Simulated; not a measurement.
## Single-point calculation of CoO

- system: CoO (P6₃mc, 4 atoms in the cell)
- method: DFT, PBE, plane waves, PAW, spin-polarised

The structure derives from a Materials Project entry. Figures and captions count atoms from 1; the log counts them from 0 in places.

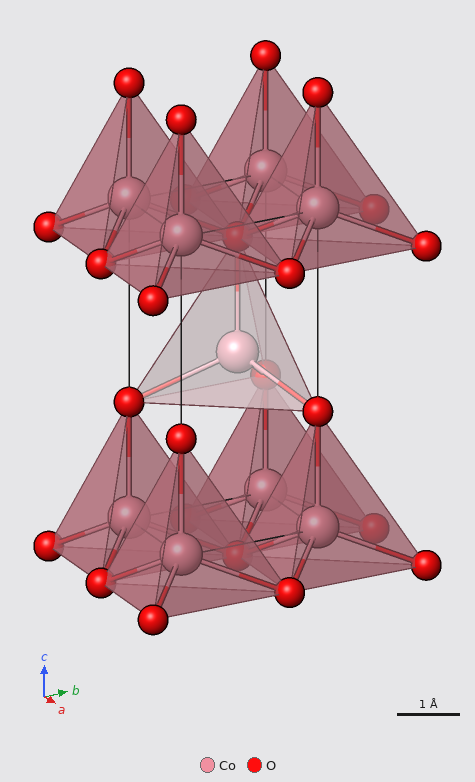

Figure 1. The structure (polyhedral view of the cell of the calculation, seen slightly off an axis; polyhedra are completed across the faces of the cell). An atom can appear more than once, as a periodic image.

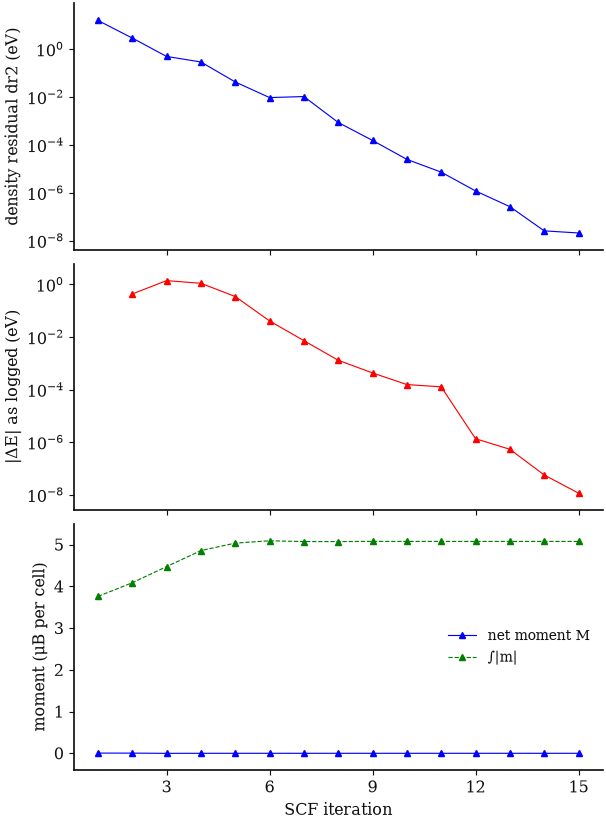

Figure 2. Convergence of the self-consistent field: density residual dr2, size of the energy change and magnetic moment against the SCF iteration. The residual falls almost steadily, with no more than small rises. The net moment stays at 0.0 μB per cell.

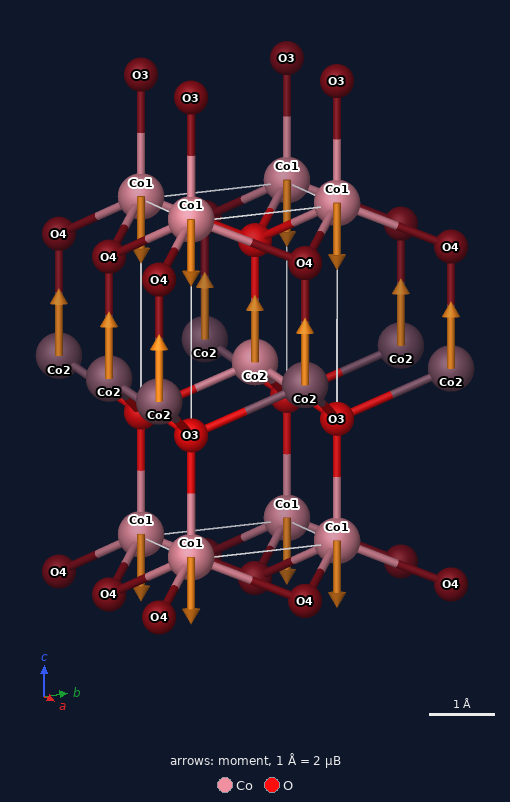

Figure 3. Magnetic moments of the sites as orange arrows (ball-and-stick view of the cell of the calculation, seen slightly off an axis; neighbours outside the cell are drawn fainter; atoms are numbered from 1 in the order of the input); small moments hardly show. The run is collinear, so the axis drawn is arbitrary. Site moments: Co2 (2.11 μB); Co1 (−2.11 μB); O4 (−0.16 μB); O3 (0.16 μB). They are counted near the atoms and needn't add up to the moment of the cell.

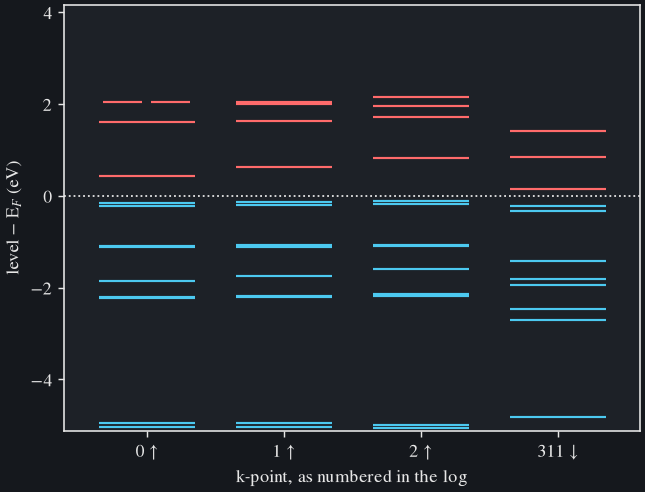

Figure 4. Kohn–Sham levels near the Fermi level (dotted) at the few k-points that the log prints; levels within 0.02 eV of each other stand side by side. Among these points the highest filled and lowest empty levels are 0.26 eV apart; the gap on the full mesh, 0.16 eV, has an edge at a point that isn't printed.

These pictures come from the run below.

## The input
```yaml
crystal:
  lattice:
    - [3.1673863794, 0.0, 0.0]
    - [-1.5836931897, 2.7430370681, 0.0]
    - [0.0, 0.0, 5.2885020426]
  atoms:
    - { symbol: Co, position: [0.0, 0.0, 0.0071360783], spin: -2.32 }
    - { symbol: Co, position: [0.3333333333, 0.6666666667, 0.5071361007], spin: 2.32 }
    - { symbol: O, position: [0.0, 0.0, 0.3678642999], spin: 0.17 }
    - { symbol: O, position: [0.3333333333, 0.6666666667, 0.8678645211], spin: -0.17 }
basis:
  ecutwfc: 420
kpoints:
  mp_grid: { grid: [12, 12, 8], shift: [0.5, 0.5, 0.5] }
hamiltonian:
  xc: pbe
scf:
  occupations: { method: gaussian, width: 0.01 }
output:
  forces: true
  eigenvalues: true
  stress: true
magnetization:
  spin_polarized: true
```

Command:
```bash
dft run input.yaml --threads 2 --pin off --max-ram 5120MiB --backend cpu --events-out ev --progress --plain --runs-dir out
```

## Output
```
Warning: crystal.symmetry: narrowed to the stabiliser of the k-point mesh — unitary ops 6 → 2; excluded 4 operations that carry a point of the 12×12×8 mesh (shift [0.5, 0.5, 0.5]) off the mesh (the run samples exactly the mesh kpoints.mp_grid names, as under crystal.symmetry.detect: false, and its converged state has the mesh's symmetry, not the crystal's; ε∞, the Born charges and the force constants of a linear response (`dielectric:` by the response, `phonons.method: dfpt`) are averaged over those of the crystal's operations that the state keeps within a tolerance, where `mesh_tensors`, `unaveraged_element` or `gamma_mean_max_change_ev_ang2` stands beside them; a row that `dielectric.field_direction` solves alone is averaged likewise, with nothing beside; a Γ-centred mesh of equal divisions is mapped onto itself by every operation and keeps the whole group, as does a half-shifted one under kpoints.further_shifts: images)
Engine: dft, x86_64-unknown-linux-gnu
Pseudopotentials: kind: paw
Pseudopotential: Co, paw, valence charge 17, recommended cutoff 420 eV (normal), Co.paw
Pseudopotential: O, paw, valence charge 6, recommended cutoff 420 eV (normal), O.paw
Functional definition: PBE
  parameter kappa = 0.804
  parameter beta = 0.06672455060314922
  exchange = pbe_x(kappa = kappa, mu = beta*pi^2/3)
  correlation = pbe_c(beta = beta)
Crystal: 4 atoms, lattice volume = 45.948 Å³
Basis set: ecut = 420 eV, 893 PW (Γ), exchange–correlation on 48×48×72 points (8 copies of the dense FFT grid, shifted against one another)
Bands: 31, of which v1, the nominal top of the filled ones, is band 23 counted from 1 (22 counted from 0)
Symmetry: 2 space group operations
k-points: 312 of 1152 (time reversal used)
Non-local potential: Co, projectors of the file, l = 0: 3, l = 1: 2, l = 2: 3, l = 3: 1
Non-local potential: O, projectors of the file, l = 0: 2, l = 1: 2, l = 2: 1
PAW form: soft (Blöchl's): semilocal exchange-correlation on the pseudo side does not see the compensation charge
PAW one-centre angular grid: Co, 590 points (default); XC on 64 Gauss nodes
PAW one-centre angular grid: O, 110 points (default); XC on 64 Gauss nodes
Initial density: superposition of atomic densities (chi_scale 0.1, normalization cell, long waves kept (reshape's long-wave potential 0.00 eV rms))
Starting moments: Σ|m| = 4.98 μB on 4 of 4 sites
Initial wavefunctions: pseudopotential atomic-orbital guess
Functional: x = pbe(κ = 0.804, μ = 0.2195149727645171), c = pbe(β = 0.06672455060314922)
SCF iter   1: F=—  HF=-11381.595256 eV  |F-HF|=—  |Δ(HF+E_count)|=         —  Δρ=1.11e-1 (↑1.11e-1 ↓1.10e-1)  dr2=1.57e1  dr2_m=5.24e-1  M=0.005 μB ∫|m|=3.759 μB  β_m=0.30  ethr=3.10e-3  ⟨swp⟩=5.0  Hψ=71524  notcnv=0
Mixer restart at iter 1: flushing history
preconditioner: auto → Kerker (q_TF=auto, 2.729 Å⁻¹)  [metal: Δε(μ)=0.001 eV  Ē_g=10.464 eV  σ=0.010 eV  W_gap=0.05  n_scr=22 (ndim 8)  ℏωp=30.0 eV  f_vac=0.000  D(μ)=8.74/eV (n_scr^D=146)]
spin=Collinear: Kerker preconditioning applied to the charge; magnetization (m = ρ↑ − ρ↓) channel mixes plain (no charge-response kernel on spin).
SCF iter   2: F=—  HF=-11382.026406 eV  |F-HF|=—  |Δ(HF+E_count)|=   4.31e-1  Δρ=4.34e-2 (↑4.34e-2 ↓4.34e-2)  dr2=2.89e0  dr2_m=1.06e-1  M=0.004 μB ∫|m|=4.087 μB  β_m=0.38  ethr=3.10e-3  ⟨swp⟩=3.0  Hψ=45217  notcnv=0  defer=1684
SCF iter   3: F=—  HF=-11383.412580 eV  |F-HF|=—  |Δ(HF+E_count)|=    1.39e0  Δρ=2.45e-2 (↑2.45e-2 ↓2.45e-2)  dr2=4.92e-1  dr2_m=9.53e-2  M=-0.001 μB ∫|m|=4.474 μB  β_m=0.65  ethr=3.10e-3  ⟨swp⟩=2.1  Hψ=30144  notcnv=0  defer=1668
SCF iter   4: F=—  HF=-11384.513576 eV  |F-HF|=—  |Δ(HF+E_count)|=    1.10e0  Δρ=2.54e-2 (↑2.54e-2 ↓2.54e-2)  dr2=2.89e-1  dr2_m=1.77e-1  M=0.000 μB ∫|m|=4.858 μB  β_m=0.60  ethr=1.07e-3  ⟨swp⟩=2.7  Hψ=34472  notcnv=0  defer=1694
SCF iter   5: F=—  HF=-11384.858579 eV  |F-HF|=—  |Δ(HF+E_count)|=   3.45e-1  Δρ=6.19e-3 (↑5.90e-3 ↓6.19e-3)  dr2=4.23e-2  dr2_m=4.06e-3  M=0.000 μB ∫|m|=5.037 μB  β_m=0.75  ethr=6.28e-4  ⟨swp⟩=2.4  Hψ=32407  notcnv=0  defer=1694
SCF iter   6: F=—  HF=-11384.899389 eV  |F-HF|=—  |Δ(HF+E_count)|=   4.08e-2  Δρ=5.41e-3 (↑4.13e-3 ↓5.41e-3)  dr2=9.42e-3  dr2_m=6.51e-3  M=0.000 μB ∫|m|=5.093 μB  β_m=0.87  ethr=9.20e-5  ⟨swp⟩=2.0  Hψ=36706  notcnv=0  defer=1716
SCF iter   7: F=—  HF=-11384.906631 eV  |F-HF|=—  |Δ(HF+E_count)|=   7.24e-3  Δρ=3.88e-3 (↑2.58e-3 ↓3.88e-3)  dr2=1.04e-2  dr2_m=3.63e-4  M=0.000 μB ∫|m|=5.075 μB  β_m=0.69  ethr=2.05e-5  ⟨swp⟩=2.7  Hψ=37943  notcnv=0  defer=1716
SCF iter   8: F=—  HF=-11384.905331 eV  |F-HF|=—  |Δ(HF+E_count)|=   1.30e-3  Δρ=1.88e-3 (↑1.88e-3 ↓1.23e-3)  dr2=8.60e-4  dr2_m=7.32e-4  M=0.000 μB ∫|m|=5.074 μB  β_m=0.73  ethr=2.05e-5  ⟨swp⟩=3.0  Hψ=36074  notcnv=0  defer=1716
SCF iter   9: F=—  HF=-11384.905760 eV  |F-HF|=—  |Δ(HF+E_count)|=   4.29e-4  Δρ=5.26e-4 (↑5.26e-4 ↓4.40e-4)  dr2=1.53e-4  dr2_m=5.56e-5  M=0.000 μB ∫|m|=5.079 μB  β_m=0.87  ethr=1.87e-6  ⟨swp⟩=2.0  Hψ=40850  notcnv=0  defer=1716
SCF iter  10: F=—  HF=-11384.905915 eV  |F-HF|=—  |Δ(HF+E_count)|=   1.55e-4  Δρ=3.91e-4 (↑3.91e-4 ↓3.24e-4)  dr2=2.47e-5  dr2_m=4.80e-5  M=0.000 μB ∫|m|=5.078 μB  β_m=0.84  ethr=3.33e-7  ⟨swp⟩=2.0  Hψ=30872  notcnv=0  defer=1716
SCF iter  11: F=—  HF=-11384.905789 eV  |F-HF|=—  |Δ(HF+E_count)|=   1.27e-4  Δρ=1.70e-4 (↑1.70e-4 ↓1.51e-4)  dr2=7.26e-6  dr2_m=8.24e-6  M=0.000 μB ∫|m|=5.078 μB  β_m=0.89  ethr=5.37e-8  ⟨swp⟩=2.0  Hψ=30776  notcnv=0  defer=1716
SCF iter  12: F=—  HF=-11384.905790 eV  |F-HF|=—  |Δ(HF+E_count)|=   1.35e-6  Δρ=3.32e-5 (↑3.32e-5 ↓3.13e-5)  dr2=1.19e-6  dr2_m=6.29e-8  M=0.000 μB ∫|m|=5.078 μB  β_m=0.95  ethr=1.58e-8  ⟨swp⟩=2.0  Hψ=27782  notcnv=0  defer=1716
SCF iter  13: F=—  HF=-11384.905790 eV  |F-HF|=—  |Δ(HF+E_count)|=   5.35e-7  Δρ=1.68e-5 (↑1.34e-5 ↓1.68e-5)  dr2=2.62e-7  dr2_m=8.59e-9  M=0.000 μB ∫|m|=5.078 μB  β_m=0.94  ethr=2.60e-9  ⟨swp⟩=2.0  Hψ=27739  notcnv=0  defer=1716
SCF iter  14: F=—  HF=-11384.905791 eV  |F-HF|=—  |Δ(HF+E_count)|=   5.65e-8  Δρ=4.63e-6 (↑4.63e-6 ↓4.06e-6)  dr2=2.56e-8  dr2_m=2.19e-10  M=0.000 μB ∫|m|=5.078 μB  β_m=0.97  ethr=5.70e-10  ⟨swp⟩=2.1  Hψ=26856  notcnv=0  defer=1716
SCF iter  15: F=-11384.905791 eV  HF=-11384.905791 eV  |F-HF|=1.80e-8  |Δ(HF+E_count)|=   1.15e-8  Δρ=3.64e-6 (↑3.64e-6 ↓3.61e-6)  dr2=2.09e-8  dr2_m=2.23e-10  M=0.000 μB ∫|m|=5.078 μB  ethr=5.56e-11  ⟨swp⟩=8.0  Hψ=81129  notcnv=0
SCF 1 converged in 15 iterations: F = -11384.905791 eV  dr2 = 2.09e-8
  greatest PAW one-centre occupation: 1.003 electrons in one spin orbital (limit 2), on the Co atom at site 1 (counted from 0), in its partial waves of l = 1
SCF converged after 15 iterations
Magnetization: 0.0000 μB (23.0000 up, 23.0000 down)
Absolute magnetization: 5.0777 μB (∫|ρ↑−ρ↓|, with the PAW one-centre terms)
Spin contamination: 2.5805 ħ² per cell (⟨S²⟩ above its minimum at these occupations)
Per-site moments (μB) at R_I (Å): [(-2.112566361543929, 0.7869311739114646), (2.1125741676645466, 0.7869316075950744), (0.15644960937725208, 0.7869311739114646), (-0.1564602896466332, 0.7869316075950744)]
Free energy (F): -11384.905791 eV
Harris-Foulkes:  -11384.905791 eV  (|F-HF|=1.80e-8)
Internal energy: -11384.905791 eV  (E = F + TS)
E sigma→0 (E₀):  -11384.905791 eV
Fermi energy:    11.251410 eV
--- Per-component energies (eV) ---
  E_band       = -734.974715
  E_kinetic    = 1238.874908
  E_local      = -7775.663861  (includes V_loc(G=0)·N_el)
  E_nonlocal   = 1025.981715
  E_hartree    = 3211.015705
  E_xc         = -457.608191
  E_vxc        = -587.986268  (∫ρ·V_xc dr)
  E_paw        = -3353.829782  (= ΣΔE_a)
  E_vpaw       = -1058.216579  (= ΣTr[D̂ρ^β])
  E_aug_tail   = 0.005181  (compensation charges beyond the density's cutoff)
  E_ewald      = -5273.681465
  E_smearing   = -0.000000  (= −TS)
  E_closure    = -0.000000  (closes the sum)
  Σ components = -11384.905791   (vs F -11384.905791, Δ=0.00e0)
--- Forces (eV/Å), atoms counted from 1 ---
  atom   1  Co     0.00004301    -0.00002483     0.00034017
  atom   2  Co    -0.00004271     0.00002466     0.00033351
  atom   3  O      0.00008619    -0.00004976    -0.00029123
  atom   4  O     -0.00008621     0.00004978    -0.00040806
  max |Σ_I F_I| component: 2.56e-5 eV/Å
--- Stress (GPa, compression-positive) ---
       -0.006483       0.000619       0.000000
        0.000619      -0.005768      -0.000000
       -0.000000       0.000000       0.006317
  P = ⅓ Tr σ = -0.0020 GPa (-0.020 kbar)
--- Band table (eV; the first three rows and the last of 624) ---
  k-point 0 ↑: bands = ["-85.3405", "-82.6079", "-48.8611", "-48.5127", "-48.5120", "-46.0841", "-45.8950", "-45.8942", "-8.7590", "-8.0900", "4.1735", "5.1885", "5.2898", "5.3563", "6.2175", "6.3097", "9.0169", "9.0462", "9.3903", "10.1339", "10.1596", "11.0317", "11.0999", "11.6783", "12.8669", "13.2877", "13.3018", "16.9210", "18.5118", "24.2048", "25.0231"]
  k-point 1 ↑: bands = ["-85.3405", "-82.6078", "-48.8611", "-48.5127", "-48.5120", "-46.0841", "-45.8950", "-45.8942", "-8.7181", "-8.1332", "4.1880", "5.0451", "5.3244", "5.3591", "6.2082", "6.2923", "9.0427", "9.0708", "9.4967", "10.1425", "10.1719", "11.0475", "11.1140", "11.8713", "12.8886", "13.2542", "13.2998", "16.2525", "19.1586", "23.8874", "24.5751"]
  k-point 2 ↑: bands = ["-85.3404", "-82.6078", "-48.8611", "-48.5127", "-48.5120", "-46.0841", "-45.8950", "-45.8942", "-8.6468", "-8.2078", "4.2301", "4.8568", "5.3414", "5.3632", "6.1936", "6.2677", "9.0806", "9.1055", "9.6650", "10.1507", "10.1833", "11.0720", "11.1370", "12.0770", "12.9767", "13.2027", "13.4067", "15.4501", "19.9526", "22.8820", "24.5286"]
  k-point 311 ↓: bands = ["-85.3396", "-82.6066", "-48.8595", "-48.5288", "-48.5162", "-46.0818", "-45.9134", "-45.8987", "-8.1999", "-7.8542", "4.3858", "4.7142", "5.3666", "5.5820", "5.6601", "6.4342", "8.5544", "8.7927", "9.3013", "9.4293", "9.8356", "10.9148", "11.0396", "11.4016", "12.0889", "12.6736", "16.6180", "17.6568", "18.8286", "20.8253", "22.1462"]
```

## Results in brief

```tsv
quantity	value
outcome	converged
space group (tolerance 0.01 Å)	P6₃mc (186)
electrons treated	46
free energy	−11384.9058 eV
Fermi energy	11.251 eV
gap on the k-point mesh	0.16 eV
net moment of the cell	0.00 μB
integrated absolute moment	5.08 μB
pressure	0.00 GPa
largest force (length of the vector)	under 0.001 eV/Å
hardware	2 threads of Intel Xeon @ 2.70GHz, 189 GiB of memory available, shared host
wall time	97 s (CPU time 2.9 min)
peak memory	0.93 GiB
```

## Remarks

Settings chosen away from the usual ones: kpoints.mp_grid.shift set to [0.5, 0.5, 0.5]. The program warns: the k-point mesh lowers the symmetry that the run can use. Semilocal DFT without U tends to delocalise the d electrons of such compounds and to underestimate the gap.
